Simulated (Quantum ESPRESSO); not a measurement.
# Magnetic state of TmP from several starts, part 2 of 2

Does TmP prefer parallel or opposed moments, or none?

Quantum ESPRESSO 7.5; PBE with U = 6 eV on Tm f (atomic projectors); plane waves with SSSP 1.3 efficiency PBE potentials, no spin-orbit coupling.

So far, absolute magnetization (μB): step 2 (run 1, typed as ferro +) 1.48.

### 3. Run 2 (antiferro q=(0,1/2,1/2) +−)

The cell is doubled to 4 atoms to hold this order. The wavevector q is in fractions of the reciprocal vectors of the crystal's primitive cell, as the cells of these inputs are built from it; moments change sign between cells as cos(2π q·R).

pw.in

```
&CONTROL
  calculation = 'scf'
  prefix = 'pwscf'
  outdir = './tmp'
  pseudo_dir = './pseudo'
  disk_io = 'nowf'
/
&SYSTEM
  ibrav = 0
  nat = 4
  ntyp = 3
  ecutwfc = 50
  ecutrho = 400
  nbnd = 37
  occupations = 'smearing'
  smearing = 'fd'
  degauss = 0.00999582
  nspin = 2
  starting_magnetization(1) = 0.087
  starting_magnetization(2) = -0.087
  starting_magnetization(3) = 0
/
&ELECTRONS
  conv_thr = 8d-09
  electron_maxstep = 150
  mixing_beta = 0.3
/
ATOMIC_SPECIES
Tm1   168.9342 Tm.paw.z_23.atompaw.wentzcovitch.v1.2.upf
Tm2   168.9342 Tm.paw.z_23.atompaw.wentzcovitch.v1.2.upf
P      30.9738 P.pbe-n-rrkjus_psl.1.0.0.UPF
CELL_PARAMETERS angstrom
   0.0000000000    2.7878352202    2.7878352202
   5.5756704404    0.0000000000    5.5756704404
   5.5756704404    2.7878352202    2.7878352202
ATOMIC_POSITIONS crystal
Tm1     0.0000000000    0.0000000000    0.0000000000
Tm2     0.0000000000    0.5000000000    0.0000000000
P       0.5000000000    0.0000000000    0.5000000000
P       0.5000000000    0.5000000000    0.5000000000
K_POINTS automatic
8 4 8 0 0 0
HUBBARD {atomic}
U Tm1-4f 6.0000
U Tm2-4f 6.0000
```

Command:

```bash
OMP_NUM_THREADS=1 mpirun -n 2 pw.x -nk 2 -in pw.in > pw.out
```

Output:

```text
[banner, memory and clock lines left out]
Program PWSCF v.7.5 starts

     file Tm.paw.z_23.atompaw.wentzcovitch.v1.2.upf: wavefunction(s)  6S 0P 5D 0D 4F 0F renormalized
     file Tm.paw.z_23.atompaw.wentzcovitch.v1.2.upf: wavefunction(s)  6S 0P 5D 0D 4F 0F renormalized
     Message from routine setup:
     using ibrav=0 with symmetry is DISCOURAGED, use correct ibrav instead

     bravais-lattice index     =            0
     lattice parameter (alat)  =       7.4504  a.u.
     unit-cell volume          =     584.8680 (a.u.)^3
     number of atoms/cell      =            4
     number of atomic types    =            3
     number of electrons       =        56.00
     number of Kohn-Sham states=           37
     kinetic-energy cutoff     =      50.0000  Ry
     charge density cutoff     =     400.0000  Ry
     scf convergence threshold =      8.0E-09
     mixing beta               =       0.3000
     number of iterations used =            8  plain     mixing
     Exchange-correlation= PBE
                           (   1   4   3   4   0   0   0)
     Hubbard projectors: atomic
     Hubbard parameters of DFT+U (Dudarev formulation) in eV:
     U(Tm1-4f) =  6.0000
     U(Tm2-4f) =  6.0000

     Internal variables: lda_plus_u =T, lda_plus_u_kind = 0

     Internal variables: orbital_resolved =F, hub_pot_fix =F, apply_U = F

     celldm(1)=   7.450424  celldm(2)=   0.000000  celldm(3)=   0.000000
     celldm(4)=   0.000000  celldm(5)=   0.000000  celldm(6)=   0.000000

     crystal axes: (cart. coord. in units of alat)
               a(1) = (   0.000000   0.707107   0.707107 )
               a(2) = (   1.414214   0.000000   1.414214 )
               a(3) = (   1.414214   0.707107   0.707107 )

     reciprocal axes: (cart. coord. in units 2 pi/alat)
               b(1) = ( -0.707107  0.707107  0.707107 )
               b(2) = (  0.000000 -0.707107  0.707107 )
               b(3) = (  0.707107  0.707107 -0.707107 )

     PseudoPot. # 1 for Tm read from file:
     Tm.paw.z_23.atompaw.wentzcovitch.v1.2.upf
     Pseudo is Projector augmented-wave + core cor, Zval = 23.0

     PseudoPot. # 2 for Tm read from file:
     Tm.paw.z_23.atompaw.wentzcovitch.v1.2.upf
     Pseudo is Projector augmented-wave + core cor, Zval = 23.0

     PseudoPot. # 3 for P  read from file:
     P.pbe-n-rrkjus_psl.1.0.0.UPF
     Pseudo is Ultrasoft + core correction, Zval =  5.0

     atomic species   valence    mass     pseudopotential
     Tm1              23.00   168.93420     Tm( 1.00)
     Tm2              23.00   168.93420     Tm( 1.00)
     P                 5.00    30.97380     P ( 1.00)

     Starting magnetic structure
     atomic species   magnetization
     Tm1             0.087
     Tm2            -0.087
     P               0.000

     16 Sym. Ops., with inversion, found

   Cartesian axes

     site n.     atom                  positions (alat units)
         1        Tm1    tau(   1) = (   0.0000000   0.0000000   0.0000000  )
         2        Tm2    tau(   2) = (   0.7071068   0.0000000   0.7071068  )
         3        P      tau(   3) = (   0.7071068   0.7071068   0.7071068  )
         4        P      tau(   4) = (   1.4142136   0.7071068   1.4142136  )

     number of k points=    39  Fermi-Dirac smearing, width (Ry)=  0.0100
                       cart. coord. in units 2pi/alat
        k(    1) = (   0.0000000   0.0000000   0.0000000), wk =   0.0039062
        k(    2) = (   0.0883883   0.0883883  -0.0883883), wk =   0.0312500
        k(    3) = (   0.1767767   0.1767767  -0.1767767), wk =   0.0312500
        k(    4) = (   0.2651650   0.2651650  -0.2651650), wk =   0.0312500
        k(    5) = (  -0.3535534  -0.3535534   0.3535534), wk =   0.0078125
        [... 34 further k-points ...]

     Dense  grid:    79039 G-vectors     FFT dimensions: (  48,  96,  90)

     Smooth grid:    27835 G-vectors     FFT dimensions: (  36,  72,  60)

     Generating pointlists ...
     new r_m :   0.2917 (alat units)  2.1732 (a.u.) for type    1
     new r_m :   0.2917 (alat units)  2.1732 (a.u.) for type    2
     new r_m :   0.2917 (alat units)  2.1732 (a.u.) for type    3

     Initial potential from superposition of free atoms

     starting charge      55.9909, renormalised to      56.0000

     STARTING HUBBARD OCCUPATIONS:

     =================== HUBBARD OCCUPATIONS ===================
     ------------------------ ATOM    1 ------------------------
     Tr[ns(  1)] (up, down, total) =   7.00000  5.00000 12.00000
     Atomic magnetic moment for atom   1 =   2.00000
     [... lines left out ...]
     ------------------------ ATOM    2 ------------------------
     Tr[ns(  2)] (up, down, total) =   5.00000  7.00000 12.00000
     Atomic magnetic moment for atom   2 =  -2.00000
     [... lines left out ...]
     Number of occupied Hubbard levels =   24.0000

     Atomic wfc used for Hubbard projectors are NOT orthogonalized

     Starting wfcs are   72 randomized atomic wfcs
     Checking if some PAW data can be deallocated...

     Self-consistent Calculation

     iteration #  1     ecut=    50.00 Ry     beta= 0.30
     Davidson diagonalization with overlap
     ethr =  1.00E-02,  avg # of iterations =  2.9

     =================== HUBBARD OCCUPATIONS ===================
     ------------------------ ATOM    1 ------------------------
     Tr[ns(  1)] (up, down, total) =   7.00399  6.95609 13.96007
     Atomic magnetic moment for atom   1 =   0.04790
     [... lines left out ...]
     ------------------------ ATOM    2 ------------------------
     Tr[ns(  2)] (up, down, total) =   6.92537  7.00198 13.92736
     Atomic magnetic moment for atom   2 =  -0.07661
     [... lines left out ...]
     Number of occupied Hubbard levels =   27.8874

     total energy              =   -1918.76504146 Ry
     estimated scf accuracy    <       3.13491718 Ry

     total magnetization       =    -0.03 Bohr mag/cell
     absolute magnetization    =     0.40 Bohr mag/cell

     iteration #  2     ecut=    50.00 Ry     beta= 0.30
     Davidson diagonalization with overlap
     ethr =  5.60E-03,  avg # of iterations =  4.0

     total energy              =   -1916.60489603 Ry
     estimated scf accuracy    <      38.08139901 Ry

     total magnetization       =     0.20 Bohr mag/cell
     absolute magnetization    =     8.84 Bohr mag/cell

     [... further iterations left out ...]

     iteration # 99     ecut=    50.00 Ry     beta= 0.30
     Davidson diagonalization with overlap
     ethr =  4.38E-11,  avg # of iterations =  1.0

     total energy              =   -1920.75604938 Ry
     estimated scf accuracy    <       0.00000016 Ry

     total magnetization       =     0.07 Bohr mag/cell
     absolute magnetization    =     3.12 Bohr mag/cell

     iteration #100     ecut=    50.00 Ry     beta= 0.30
     Davidson diagonalization with overlap
     ethr =  4.38E-11,  avg # of iterations =  1.0

     Magnetic moment per site  (integrated on atomic sphere of radius R)
     atom   1 (R=0.292)  charge= 20.5535  magn=  1.5660
     atom   2 (R=0.292)  charge= 20.5725  magn= -1.5054
     atom   3 (R=0.292)  charge=  3.9479  magn= -0.0032
     atom   4 (R=0.292)  charge=  3.9640  magn=  0.0031

     End of self-consistent calculation

     =================== HUBBARD OCCUPATIONS ===================
     ------------------------ ATOM    1 ------------------------
     Tr[ns(  1)] (up, down, total) =   6.99919  5.46564 12.46483
     Atomic magnetic moment for atom   1 =   1.53354
     [... lines left out ...]
     ------------------------ ATOM    2 ------------------------
     Tr[ns(  2)] (up, down, total) =   5.51178  6.98939 12.50117
     Atomic magnetic moment for atom   2 =  -1.47761
     [... lines left out ...]
     Number of occupied Hubbard levels =   24.9660

     [... lines left out ...]
     the Fermi energy is    11.5996 ev

!    total energy              =   -1920.75604938 Ry
     estimated scf accuracy    <          5.4E-09 Ry
     smearing contrib. (-TS)   =      -0.04599098 Ry
     internal energy E=F+TS    =   -1920.71005841 Ry

     The total energy is F=E-TS. E is the sum of the following terms:
     one-electron contribution =    -644.32136108 Ry
     hartree contribution      =     308.82229690 Ry
     xc contribution           =     -80.13404452 Ry
     ewald contribution        =    -529.71191124 Ry
     Hubbard energy            =       0.38438535 Ry
     one-center paw contrib.   =    -975.74942382 Ry

     total magnetization       =     0.07 Bohr mag/cell
     absolute magnetization    =     3.12 Bohr mag/cell

     convergence has been achieved in 100 iterations
```

The job ended after 25 min (2 MPI ranks of Arm Neoverse V2, shared host; peak memory 1.2 GiB; 50 min of CPU time).

Spin moment in the atom's sphere by atom:

```
atom  spin moment in the atom's sphere (μB)
 Tm1                                   1.57
 Tm2                                  -1.51
  P3                                   0.00
  P4                                   0.00
```

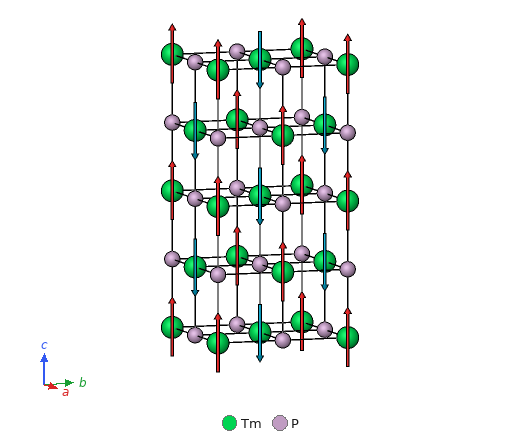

Spin moment in the atom's sphere as arrows, the longest 1.57 μB. Up and down stand for the sign. Arrows give size and sign along the axis of quantisation, drawn up and down the page. The two directions have two colours. 1×1×2 conventional cells are drawn. Some periodic images of atoms are drawn too.

Numbers from this step:

```
smearing term TS       : 0.6257 eV
magnetization          : 0.069 μB
absolute magnetization : 3.117 μB
final state            : antiferromagnetic
```

### 4. Run 3, typed as antiferro q=(0,0,1/2) +−

The cell is doubled to 4 atoms to hold this order.

pw.in, as its differences from that of step 3:

```diff
@@ -33,11 +33,11 @@
    0.0000000000    2.7878352202    2.7878352202
-   5.5756704404    0.0000000000    5.5756704404
-   5.5756704404    2.7878352202    2.7878352202
+   2.7878352202    0.0000000000    2.7878352202
+   5.5756704404    5.5756704404    0.0000000000
 ATOMIC_POSITIONS crystal
 Tm1     0.0000000000    0.0000000000    0.0000000000
-Tm2     0.0000000000    0.5000000000    0.0000000000
-P       0.5000000000    0.0000000000    0.5000000000
-P       0.5000000000    0.5000000000    0.5000000000
+Tm2     0.0000000000    0.0000000000    0.5000000000
+P       0.5000000000    0.5000000000    0.2500000000
+P       0.5000000000    0.5000000000    0.7500000000
 K_POINTS automatic
-8 4 8 0 0 0
+8 8 4 0 0 0
 HUBBARD {atomic}
```

Output:

```text
     [... lines left out ...]
Program PWSCF v.7.5 starts
     [... lines left out ...]
     number of atoms/cell      =            4
     [... lines left out ...]
     number of electrons       =        56.00
     number of Kohn-Sham states=           37
     kinetic-energy cutoff     =      50.0000  Ry
     charge density cutoff     =     400.0000  Ry
     scf convergence threshold =      8.0E-09
     [... lines left out ...]
     12 Sym. Ops., with inversion, found
     [... lines left out ...]
     number of k points=    35  Fermi-Dirac smearing, width (Ry)=  0.0100
     [... lines left out ...]
     iteration #150     ecut=    50.00 Ry     beta= 0.30
     [... lines left out ...]
     estimated scf accuracy    <       0.00016956 Ry
     total magnetization       =     0.03 Bohr mag/cell
     absolute magnetization    =     3.14 Bohr mag/cell
     [... lines left out ...]
     convergence NOT achieved after 150 iterations: stopping
[key lines of the parts left out:]
total energy              =   -1920.75166173 Ry
```

Elapsed: 27 min, on 2 MPI ranks; peak memory 1.1 GiB.

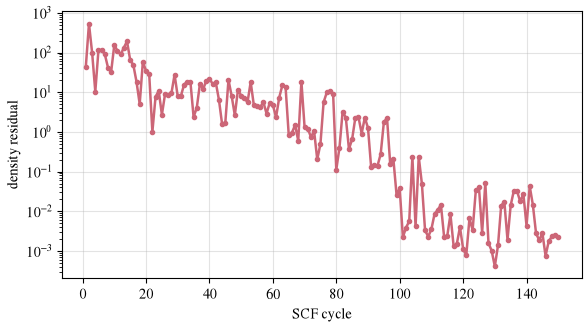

Residual by cycle in this run.

No converged result was reached; the numbers in the log don't describe the system.

After 150 cycles the residual stands at 0.0023, against 5.6 at cycle 76 and a least value of 4.1e-4. The cap of 150 cycles in the input ended the loop.

### 5. Run 4 (no spin polarisation)

pw.in

```
&CONTROL
  calculation = 'scf'
  prefix = 'pwscf'
  outdir = './tmp'
  pseudo_dir = './pseudo'
  disk_io = 'nowf'
/
&SYSTEM
  ibrav = 0
  nat = 2
  ntyp = 2
  ecutwfc = 50
  ecutrho = 400
  nbnd = 21
  occupations = 'smearing'
  smearing = 'fd'
  degauss = 0.00999582
/
&ELECTRONS
  conv_thr = 4d-09
  electron_maxstep = 150
  mixing_beta = 0.3
/
ATOMIC_SPECIES
Tm    168.9342 Tm.paw.z_23.atompaw.wentzcovitch.v1.2.upf
P      30.9738 P.pbe-n-rrkjus_psl.1.0.0.UPF
CELL_PARAMETERS angstrom
   0.0000000000    2.7878352202    2.7878352202
   2.7878352202    0.0000000000    2.7878352202
   2.7878352202    2.7878352202    0.0000000000
ATOMIC_POSITIONS crystal
Tm      0.0000000000    0.0000000000    0.0000000000
P       0.5000000000    0.5000000000    0.5000000000
K_POINTS automatic
8 8 8 0 0 0
HUBBARD {atomic}
U Tm-4f 6.0000
```

Output:

```text
     [... lines left out ...]
Program PWSCF v.7.5 starts
     [... lines left out ...]
     number of atoms/cell      =            2
     [... lines left out ...]
     number of electrons       =        28.00
     number of Kohn-Sham states=           21
     kinetic-energy cutoff     =      50.0000  Ry
     charge density cutoff     =     400.0000  Ry
     scf convergence threshold =      4.0E-09
     [... lines left out ...]
     48 Sym. Ops., with inversion, found
     [... lines left out ...]
     number of k points=    29  Fermi-Dirac smearing, width (Ry)=  0.0100
     [... lines left out ...]
     iteration # 15     ecut=    50.00 Ry     beta= 0.30
     [... lines left out ...]
[key lines of the parts left out:]
total energy              =    -960.31282787 Ry
```

Elapsed: 28 s, on 2 MPI ranks; peak memory 0.47 GiB.

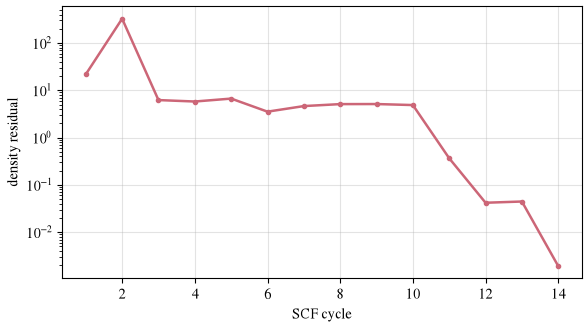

Residual by cycle in this run.

The run was cut off at its time limit.

After 14 cycles the residual stands at 0.0019.

### 6. Ranking

An order is kept where moments of 0.15 μB or more survive with the typed signs; meshes match where a doubled cell samples the same k points as the first cell.

Orders:

```
                     start        final state  typed order kept  energy over the lowest (meV a seeded atom)  largest site moment (μB)  net moment (μB a cell of the first run)  mesh matched  CPU time (s)
                   ferro +      ferromagnetic               yes                                       520.5                     1.377                                    1.484           yes         186.2
antiferro q=(0,1/2,1/2) +-  antiferromagnetic               yes                                           0                     1.566                                  0.03431           yes          3021
```

### 7. Fillings of the first corrected shells

```
                     start  type  spin                         occupation numbers
                   ferro +    Tm    up  0.994 0.994 0.994 0.999 0.999 0.999 1.000
                   ferro +    Tm  down  0.798 0.805 0.805 0.805 0.813 0.813 0.813
antiferro q=(0,1/2,1/2) +-   Tm1    up  0.999 0.999 0.999 1.000 1.000 1.000 1.001
antiferro q=(0,1/2,1/2) +-   Tm1  down  0.610 0.610 0.610 0.638 0.999 0.999 0.999
antiferro q=(0,1/2,1/2) +-   Tm2    up  0.475 0.537 0.537 0.982 0.982 0.998 1.000
antiferro q=(0,1/2,1/2) +-   Tm2  down  0.993 0.993 1.000 1.000 1.001 1.001 1.001
```

### 8. Summary of results

- moments, largest by run: 1.38, 1.57 μB
- spread of the energies of the runs with moments: 521 meV a seeded atom

Under a U these runs seem to end in unlike orbital states: the fillings of their corrected shells differ, or their energies lie too far apart for exchange alone. The differences are then no exchange energies, and the ranking says little of the magnetic order. Seeding all runs from one set of occupation matrices is the usual remedy. Open 4f shells have many stationary orbital fillings, so the state need not be the lowest, and spin-only moments miss the orbital part. Energies are free energies at an electronic temperature of 1580 K, which lowers moments and differences where the moments are itinerant. Degenerate orbitals of a corrected shell are partly filled. Whether a state of lower symmetry lies under this one was not tested; under a U it often does.

[Logs and program files are shortened in this print: banners, set-up blocks, solver, clock and traceback lines can be left out without a mark of their own.]

[Logs are printed without paths, hosts, clocks, repeated set-up lines and the standing remarks that a program may print on its own settings, such as how far it seeks lower states.]

[Hosts, paths, dates, database ids (printed as entryN), source tags and the programs' standing remarks are cut or masked in the printed files.]

[Where a cell is said to come from a database of computed structures, the database is the Materials Project.]
